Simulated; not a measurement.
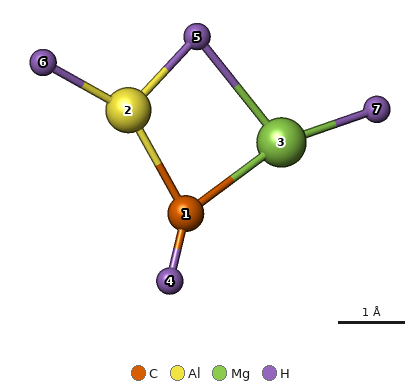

The structure (ball-and-stick view, seen at an oblique angle; atoms are numbered from 1 in the order of the input). Sticks mark near contacts. Bond lengths as drawn: Al–C 1.83 Å, Al–H 1.62 to 1.69 Å, C–H 1.09 Å, C–Mg 2.04 Å and H–Mg 1.76 to 2.14 Å.

Single-point calculation, with input and output: CH4AlMg (charge −1)

CH4AlMg, charge −1, computed with RKS wB97M-V/def2-TZVPPD.

The geometry comes from this level: PBE0-D4/def2-TZVPD.

## The input
```yaml
crystal:
  periodic: [false, false, false]
  atoms:
    - {symbol: C, position_ang: [-0.331662, -0.011404, -0.330600]}
    - {symbol: Al, position_ang: [-0.210345, 0.367878, 1.459861]}
    - {symbol: Mg, position_ang: [1.618896, -0.598220, -0.252820]}
    - {symbol: H, position_ang: [-1.150569, 0.077090, -1.042954]}
    - {symbol: H, position_ang: [1.389988, -0.049941, 1.799080]}
    - {symbol: H, position_ang: [-0.965940, 0.911673, 2.786970]}
    - {symbol: H, position_ang: [3.230438, -1.190429, -0.651531]}
basis:
  gaussian: {orbitals: "def2-TZVPPD.json"}
total_charge: -1
hamiltonian: {xc: {name: wB97M-V}}
```

Launched with:
```bash
dft run in.yaml --threads 2 --pin off --events-out ev --progress --plain --max-ram 4352MiB
```

## The program's output
```
Functional definition: wB97M-V
  name "wB97M-V"
  cite "Mardirossian & Head-Gordon, J. Chem. Phys. 144, 214110 (2016) doi:10.1063/1.4952647"
  cite "Becke, J. Chem. Phys. 107, 8554 (1997) doi:10.1063/1.475007"
  cite "Vydrov & Van Voorhis, J. Chem. Phys. 133, 244103 (2010) doi:10.1063/1.3521275"
  # Of w^i u^j: cxij and so on, Table III.
  parameter omega = 0.3/bohr
  parameter cx = 0.15
  parameter cx01 = 1.007
  parameter cx10 = 0.259
  parameter css00 = 0.443
  parameter css04 = -1.437
  parameter css10 = -4.535
  parameter css20 = -3.390
  parameter css43 = 4.278
  parameter cos00 = 1.000
  parameter cos10 = 1.358
  parameter cos20 = 2.924
  parameter cos21 = -8.812
  parameter cos60 = -1.390
  parameter cos61 = 9.142
  parameter b = 6.0
  parameter c = 0.01
  gx(w, u) = 1 - cx + cx01*u + cx10*w
  gss(w, u) = css00 + css04*u^4 + css10*w + css20*w^2 + css43*w^4*u^3
  gos(w, u) = cos00 + cos10*w + (cos20 + cos21*u)*w^2 + (cos60 + cos61*u)*w^6
  exchange = spin_sum(e_x_unif_sr(omega)*gx(b97_w, b97_u_x)) + cx*exact_x_sr(omega) + exact_x_lr(omega)
  correlation = spin_sum(e_c_pw_mod_same_spin*gss(b97_w, b97_u_same))
      + integral(e_c_pw_mod_opposite_spin*gos(b97_w_opposite, b97_u_opposite)) + vv10(b, c)
1019 factors; their error is unknown
353 factors; integrals over basis functions are off by at most 2.8e-5 eV
mean field evaluation 1: about -13138.2626 eV, gradient 3.4e1 eV
mean field evaluation 2: about -13135.9865 eV, gradient 4.4e1 eV
mean field evaluation 4: about -13141.7109 eV, gradient 1.2e0 eV
mean field evaluation 8: about -13141.7265 eV, gradient 4.1e-2 eV
mean field evaluation 16: about -13141.7538 eV, gradient 7.3e-5 eV
mean field -13141.75376929 eV, -482.9505432206 hartree, gradient 7.3e-5 eV, S^2 0.000000; 0 other end points of the search recorded, 0 dependent functions left out
reference -13141.75384469 eV, -482.9505459916 hartree; 18, 18 occupied and 170, 170 virtual orbitals, 1019 factors
Total energy: -13141.75384469 eV, -482.9505459916 hartree
```

## Summary

| quantity | value |
| --- | --- |
| outcome | converged |
| total energy | −13141.7538 eV |
| SCF solution under orbital rotations | stable |
| hardware | 2 threads of Arm Neoverse V2, 23 GiB of memory available, shared host |
| wall time | 9 s (CPU time 18 s) |
| peak memory | 0.54 GiB |
